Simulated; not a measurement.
# What other settings do to the phonons of SiO2 (I-42d)

Which inputs matter for the phonons of SiO2 (I-42d), and which break the run?

Main program and level: unnamed code; DFT LDA, scalar-relativistic, plane waves, PseudoDojo norm-conserving pseudopotentials.

## Step 1: Starting point

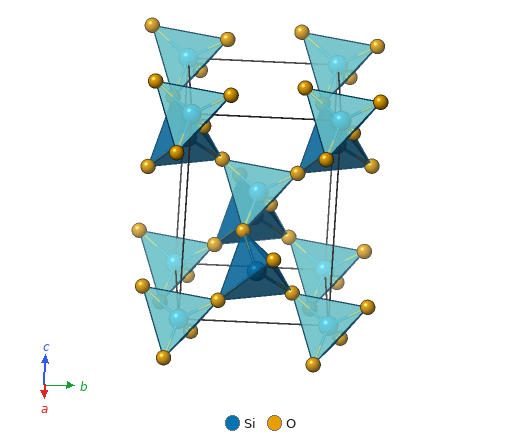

Start, viewed slightly off an axis; silicon blue, oxygen orange. This picture shows the conventional cell, with its axes. Some periodic images of atoms are drawn too.

## Step 2: Modes at Γ

The cell comes from relaxations at this level that are not shown. The zone centre is the only wavevector solved here; it holds the modes that light can see, as far as symmetry allows. The response to a homogeneous field gives the Born charges and the dielectric tensor.

The input, input.yaml:

```yaml
crystal:
  lattice:
    - [-2.4645317419, 2.4645317419, 3.6353051394]
    - [2.4645317419, -2.4645317419, 3.6353051394]
    - [2.4645317419, 2.4645317419, -3.6353051394]
  atoms:
    - { symbol: Si, position: [0.0, 0.0, 0.0] }
    - { symbol: Si, position: [0.75, 0.25, 0.5] }
    - { symbol: O, position: [0.9709627266, 0.625, 0.8459627266] }
    - { symbol: O, position: [0.375, 0.2209627266, 0.3459627266] }
    - { symbol: O, position: [0.7790372734, 0.125, 0.1540372734] }
    - { symbol: O, position: [0.875, 0.0290372734, 0.6540372734] }
kpoints:
  mp_grid: { grid: [8, 8, 8] }
hamiltonian:
  xc: lda
  pseudopotentials: { kind: nc, accuracy: standard }
scf:
  occupations: { method: fixed }
output:
  eigenvalues: true
phonons:
  method: dfpt
  dielectric: true
  rigid_motions: translations
```

Started as:

```sh
$ dft run input.yaml --threads 4 --pin off --max-ram 7168MiB --backend cpu --events-out ev --progress --plain --runs-dir out
```

Output:

```text
Engine: dft, aarch64-unknown-linux-gnu
Pseudopotentials: kind: nc
Pseudopotential: Si, nc, valence charge 4, recommended cutoff 435.38218 eV (normal), Si.nc.paw (PseudoDojo's, or run here from an input of PseudoDojo's; its table is named by hamiltonian.pseudopotentials.accuracy)
Pseudopotential: O, nc, valence charge 6, recommended cutoff 1142.878222 eV (normal), O.nc.paw (PseudoDojo's, or run here from an input of PseudoDojo's; its table is named by hamiltonian.pseudopotentials.accuracy)
Functional definition: SPW92
  exchange = slater_x
  correlation = pw_c
Crystal: 6 atoms, lattice volume = 88.322 Å³
Basis set: ecut = 1142.878222 eV, 7721 PW (Γ), exchange–correlation on 120×120×120 points (8 copies of the dense FFT grid, shifted against one another)
Bands: 22, of which v1, the nominal top of the filled ones, is band 16 counted from 1 (15 counted from 0)
Symmetry: 8 space group operations
k-points: 260 of 512 (irreducible under 1 space group operation, time reversal used)
Non-local potential: Si, projectors of the file, l = 0: 2, l = 1: 2, l = 2: 2
Non-local potential: O, projectors of the file, l = 0: 2, l = 1: 2, l = 2: 1
Initial density: superposition of atomic densities (chi_scale 0.1, normalization cell, long waves kept (reshape's long-wave potential 0.00 eV rms))
Initial wavefunctions: pseudopotential atomic-orbital guess
Functional: x = slater, c = lda
SCF iter   1: F=—  HF=-2041.403246 eV  |F-HF|=—  |Δ(HF+E_count)|=         —  Δρ=1.26e-1  dr2=1.23e1  ethr=3.10e-3  ⟨swp⟩=5.1  Hψ=28676  notcnv=0  defer=677
preconditioner: auto → none  [insulator: Δε(μ)=7.675 eV  Ē_g=18.091 eV  n_scr=14 (ndim 8)  ℏωp=22.4 eV  f_vac=0.142  ε∞_Penn≈2.5]
SCF iter   2: F=—  HF=-2037.802825 eV  |F-HF|=—  |Δ(HF+E_count)|=    3.60e0  Δρ=6.06e-2  dr2=1.34e0  ethr=3.10e-3  ⟨swp⟩=4.9  Hψ=18435  notcnv=0  defer=896
SCF iter   3: F=—  HF=-2037.422761 eV  |F-HF|=—  |Δ(HF+E_count)|=   3.80e-1  Δρ=1.89e-2  dr2=1.30e-1  ethr=3.10e-3  ⟨swp⟩=2.4  Hψ=10665  notcnv=0  defer=891
SCF iter   4: F=—  HF=-2037.388252 eV  |F-HF|=—  |Δ(HF+E_count)|=   3.45e-2  Δρ=1.83e-3  dr2=1.03e-3  ethr=4.08e-4  ⟨swp⟩=2.4  Hψ=10416  notcnv=0  defer=1036
SCF iter   5: F=—  HF=-2037.388069 eV  |F-HF|=—  |Δ(HF+E_count)|=   1.84e-4  Δρ=2.04e-4  dr2=1.45e-5  ethr=3.21e-6  ⟨swp⟩=2.1  Hψ=9892  notcnv=0  defer=1040
SCF iter   6: F=—  HF=-2037.388069 eV  |F-HF|=—  |Δ(HF+E_count)|=   8.27e-7  Δρ=3.31e-5  dr2=2.53e-7  ethr=4.52e-8  ⟨swp⟩=2.4  Hψ=9037  notcnv=0  defer=1036
SCF iter   7: F=—  HF=-2037.388031 eV  |F-HF|=—  |Δ(HF+E_count)|=   3.88e-5  Δρ=2.78e-6  dr2=4.47e-9  ethr=7.92e-10  ⟨swp⟩=2.8  Hψ=9933  notcnv=0  defer=984
SCF iter   8: F=-2037.388031 eV  HF=-2037.388031 eV  |F-HF|=3.68e-11  |Δ(HF+E_count)|=   1.21e-9  Δρ=4.02e-7  dr2=6.94e-11  ethr=1.00e-12  ⟨swp⟩=16.3  Hψ=52952  notcnv=0
SCF 1 converged in 8 iterations: F = -2037.388031 eV  dr2 = 6.94e-11
NSCF: frozen V_eff on 3 k-points
DFPT response loops at Γ: preconditioner auto → none (the input reference at scf.mixing.eps_inf says where Resta's filter doesn't serve); β = 0.50; Broyden in place of MSR1
the run's response loops start from zero, take more passes and end by a threshold: the memory limit or budget leaves too little room for the subspace of the ground state's own states beside the solves, or none could be made (phonons.method)
SCF converged after 8 iterations
Free energy (F): -2037.388031 eV
Harris-Foulkes:  -2037.388031 eV  (|F-HF|=3.68e-11)
Internal energy: -2037.388031 eV  (E = F + TS)
E sigma→0 (E₀):  -2037.388031 eV
Fermi energy:    0.559990 eV
--- Per-component energies (eV) ---
  E_band       = -195.586062
  E_kinetic    = 1335.475869
  E_local      = -2357.038442  (includes V_loc(G=0)·N_el)
  E_nonlocal   = -278.810528
  E_hartree    = 856.743323
  E_xc         = -543.930591
  E_vxc        = -608.699959  (∫ρ·V_xc dr)
  E_ewald      = -1049.827663
  E_smearing   = -0.000000  (= −TS)
  E_closure    = -0.000000  (closes the sum)
  Σ components = -2037.388031   (vs F -2037.388031, Δ=0.00e0)
--- Band table (eV; the first three rows and the last of 260) ---
  k-point 0: bands = [... 12 lower, -1.0602, -0.1055, 0.5600, 0.5600, 6.3878, 9.2506, 11.1237, 11.1237, ... 2 higher]
  k-point 1: bands = [... 12 lower, -1.1164, -0.0909, 0.5111, 0.5115, 6.7172, 9.4570, 10.6331, 10.9656, ... 2 higher]
  k-point 2: bands = [... 12 lower, -1.0901, -0.0935, 0.3845, 0.3960, 7.5702, 9.9329, 10.3177, 10.6653, ... 2 higher]
  k-point 259: bands = [... 12 lower, -0.9464, -0.9464, 0.2190, 0.2190, 9.3307, 9.3307, 10.7348, 10.7348, ... 2 higher]
--- Phonons (Γ-DFPT): 5 representative perturbations + reference, on 260 of 512 k-points (Σ response iterations 36) ---
  k mesh reduced under 1 symmetry operation, with k and −k counted as one. Each operation leaves every solved perturbation unchanged. A smaller set is not considered because the run solves the response to a homogeneous field
  ASR residual: 1.702e-4 → 0.000e0 eV/Å²; symmetrization residual: 1.065e-5 eV/Å²
  ASR residual per site (eV/Å²): 1.53e-5 1.53e-5 1.70e-4 1.70e-4 1.70e-4 1.70e-4
  Γ frequencies (cm⁻¹): 0.00 0.00 0.00 134.40 134.40 324.37 362.34 417.60 432.35 452.07 452.07 767.20 781.29 781.29 1087.58 1097.37 1097.37 1126.73
  ε∞ (high-frequency dielectric tensor):
        2.213954    -0.000000     0.000000
        0.000000     2.213954    -0.000000
        0.000000     0.000000     2.222912
  ε⁰ (static dielectric tensor: ions relaxed, cell fixed):
        3.816819     0.000000    -0.000000
        0.000000     3.816819    -0.000000
       -0.000000    -0.000000     4.030677
  ε⁰ − ε∞ (ionic part):
        1.602865     0.000000    -0.000000
        0.000000     1.602865    -0.000000
       -0.000000    -0.000000     1.807765
  softest optical mode at Γ: 134.40 cm⁻¹; the repairs (sum rule, projections) moved no ω² at Γ by more than (2.83 cm⁻¹)²
  Born effective charges Z* (e; rows j = field, columns β = displacement):
    site 0:
         3.30024   -0.35793    0.00000
         0.35793    3.30024    0.00000
        -0.00000    0.00000    3.36700
    site 1:
         3.30024    0.35793   -0.00000
        -0.35793    3.30024   -0.00000
         0.00000    0.00000    3.36700
    site 2:
        -2.21941    0.00000   -0.89302
        -0.00000   -1.08083   -0.00000
        -0.87446    0.00000   -1.68350
    site 3:
        -1.08083    0.00000    0.00000
        -0.00000   -2.21941   -0.89302
         0.00000   -0.87446   -1.68350
    site 4:
        -2.21941    0.00000    0.89302
         0.00000   -1.08083   -0.00000
         0.87446    0.00000   -1.68350
    site 5:
        -1.08083    0.00000    0.00000
        -0.00000   -2.21941    0.89302
         0.00000    0.87446   -1.68350
  Z* charge neutrality: 8.899e-5 e pre-enforcement
  k-mesh period / interband length: 40.3 Å / 1.00 Å = 40.41 at k = (0.0000, 0.0000, 0.0000), direct gap 5.828 eV — 14 or more, which is no proof of convergence
  optical modes at Γ without the LO–TO term, one row a degenerate level:
      ω (cm⁻¹)  modes    IR ((D/Å)²/amu)
        134.40      2             0.1505
        324.37      1             0.0000
        362.34      1             0.0000
        417.60      1             0.0000
        432.35      1             9.2275
        452.07      2            13.8956
        767.20      1             0.0000
        781.29      2             6.2047
       1087.58      1            30.1561
       1097.37      2            55.7086
       1126.73      1             0.0000
  optical modes at Γ + LO–TO along q̂ = [1.0000, 0.0000, 0.0000]:
      ω (cm⁻¹)  modes    IR ((D/Å)²/amu)
        134.40      1             0.0753
        136.16      1             0.0254
        324.37      1             0.0000
        362.34      1             0.0000
        417.60      1             0.0000
        432.35      1             9.2275
        452.07      1             6.9478
        507.92      1             3.3960
        767.20      1             0.0000
        781.29      1             3.1023
        797.09      1             1.6442
       1087.58      1            30.1561
       1097.37      1            27.8543
       1126.73      1             0.0000
       1240.75      1            32.9141
  optical modes at Γ + LO–TO along q̂ = [0.0000, 1.0000, 0.0000]:
      ω (cm⁻¹)  modes    IR ((D/Å)²/amu)
        134.40      1             0.0753
        136.16      1             0.0254
        324.37      1             0.0000
        362.34      1             0.0000
        417.60      1             0.0000
        432.35      1             9.2275
        452.07      1             6.9478
        507.92      1             3.3960
        767.20      1             0.0000
        781.29      1             3.1023
        797.09      1             1.6442
       1087.58      1            30.1561
       1097.37      1            27.8543
       1126.73      1             0.0000
       1240.75      1            32.9141
  optical modes at Γ + LO–TO along q̂ = [0.0000, 0.0000, 1.0000]:
      ω (cm⁻¹)  modes    IR ((D/Å)²/amu)
        134.40      2             0.1505
        324.37      1             0.0000
        362.34      1             0.0000
        417.60      1             0.0000
        452.07      2            13.8956
        510.77      1             4.9198
        767.20      1             0.0000
        781.29      2             6.2047
       1097.37      2            55.7086
       1126.73      1             0.0000
       1239.64      1            34.4638
```

The job ended after 25 min (4 threads of Arm Neoverse N1, shared host; peak memory 6.8 GiB).

Numbers from this step:

```
gap on the k-mesh                                       : 5.828 eV
volume per atom                                         : 14.72 Å³
sum-rule residual before enforcement                    : 1.70e-4 eV/Å²
miss of the charge sum rule                             : 8.90e-5 e
point group                                             : -42m
highest optical mode at the zone centre (no LO-TO term) : 1127 cm⁻¹
lowest optical zone-centre mode                         : 134.4 cm⁻¹
mean high-frequency dielectric constant                 : 2.217
largest Born charge (third of the trace)                : 3.322 e
mean static dielectric constant                         : 3.888
top of the zone-centre spectrum with the field          : 1241 cm⁻¹
```

Without the LO-TO term. Patterns of degenerate modes are one choice out of their space. Modes at Γ, with each element's share of the kinetic energy:

| mode | frequency (cm⁻¹) | symmetry | Si % | O % |
| --- | --- | --- | --- | --- |
| 1 | 0.0 | acoustic | 47 | 53 |
| 2 | 0.0 | acoustic | 47 | 53 |
| 3 | 0.0 | acoustic | 47 | 53 |
| 4 | 134.4 | E | 2 | 98 |
| 5 | 134.4 | E | 2 | 98 |
| 6 | 324.4 | A1 | 0 | 100 |
| 7 | 362.3 | A2 | 0 | 100 |
| 8 | 417.6 | B1 | 10 | 90 |
| 9 | 432.4 | B2 | 30 | 70 |
| 10 | 452.1 | E | 42 | 58 |
| 11 | 452.1 | E | 42 | 58 |
| 12 | 767.2 | B1 | 90 | 10 |
| 13 | 781.3 | E | 86 | 14 |
| 14 | 781.3 | E | 86 | 14 |
| 15 | 1087.6 | B2 | 23 | 77 |
| 16 | 1097.4 | E | 24 | 76 |
| 17 | 1097.4 | E | 24 | 76 |
| 18 | 1126.7 | A2 | 0 | 100 |

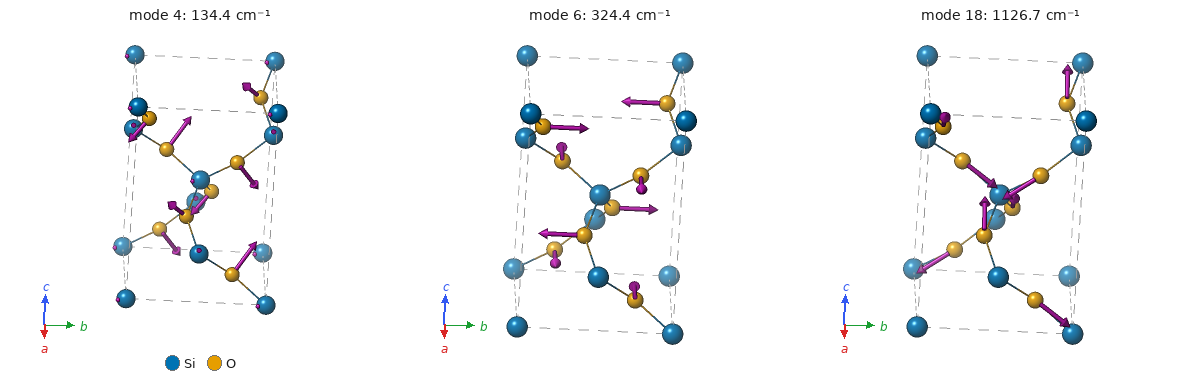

Displacement patterns of modes 4, 6 and 18 at Γ; arrows are exaggerated. Bonds to atoms that aren't drawn are left out. Some periodic images of atoms are drawn too.

Before it was imposed, the acoustic sum rule was missed by 1.7e-4 eV/Å² and the charge sum rule by 8.9e-5 e. Small misses are needed for a sound result but don't prove that mesh and cutoff are converged. The lowest optical mode is real, 134 cm⁻¹.

## Step 3: Test: a key typed from memory

The change under test: a key typed from memory. Against the base run the input also has no field response and a cap on SCF iterations.

Edit input.yaml of step 2 so:

```diff
@@ -19,2 +19,3 @@
   occupations: { method: fixed }
+  max_iter: 60
 output:
@@ -23,3 +24,2 @@
   method: dfpt
-  dielectric: true
-  rigid_motions: translations
+  qgrid: [2, 2, 2]
```

Output:

```text
Error: YAML parse error: error: line 25 column 3: unknown field `qgrid`, expected one of method, supercell, amplitude, qpath, qmesh, interpolated_qmesh, qpoints, eigenvectors, temperatures, dr2_threshold, exx_dynamical_matrix_threshold, symmetry_images, mixed_precision, dielectric, raman, dynamical_quadrupoles, non_analytic_term, field_mesh, carrier_screening, isolated, response_accuracy, lo_to_directions, rigid_moti [...]
  --> <input>:25:3
   |
23 | phonons:
24 |   method: dfpt
25 |   qgrid: [2, 2, 2]
   |   ^ unknown field `qgrid`, expected one of method, supercell, amplitude, qpath, qmesh, interpolated_qmesh, qpoints, eigenvectors, temperatures, dr2_threshold, exx_dynamical_matrix_threshold, symmetry_images, mixed_precision, dielectric, raman, dynamical_quadrupoles, non_analytic_term, field_mesh, carrier_screening, isolated, response_accuracy, lo_to_directions, rigid_motions, displaced_sites, displacement_patterns, masses, electron_phonon_deformation_potentials, third_order, lattice_thermal_conductivity, electrical_resistivity, superconductivity, electron_phonon_force_constants, electron_occupations, carrier_mobility, self_consistent, thermal_expansion, commensurate_couplings
```

The job ended after 0.02 s (4 threads; peak memory 0.07 GiB).

The program refused the input before any cycle.

The program's message: “Error: YAML parse error: error: line 25 column 3: unknown field `qgrid`, expected one of method, supercell, amplitude, qpath, qmesh, interpolated_qmesh, qpoints, eigenvectors, temperatures, dr2_thresh …”

A key was misspelt on purpose.

## Step 4: What came out

| Item | Value |
| --- | --- |
| highest optical mode at the zone centre (no LO-TO term), base | 1127 cm⁻¹ |
| lowest optical zone-centre mode, base | 134 cm⁻¹ |

**Reading.** With a key typed from memory the run was refused at the start: a misspelt key. These are harmonic frequencies at zero temperature: anharmonic shifts, linewidths and thermal expansion are left out.

[Logs are printed without paths, hosts, clocks, repeated set-up lines and the standing remarks that a program may print on its own settings, such as how far it seeks lower states.]

[Hosts, paths, dates, database ids (printed as entryN), source tags and the programs' standing remarks are cut or masked in the printed files.]
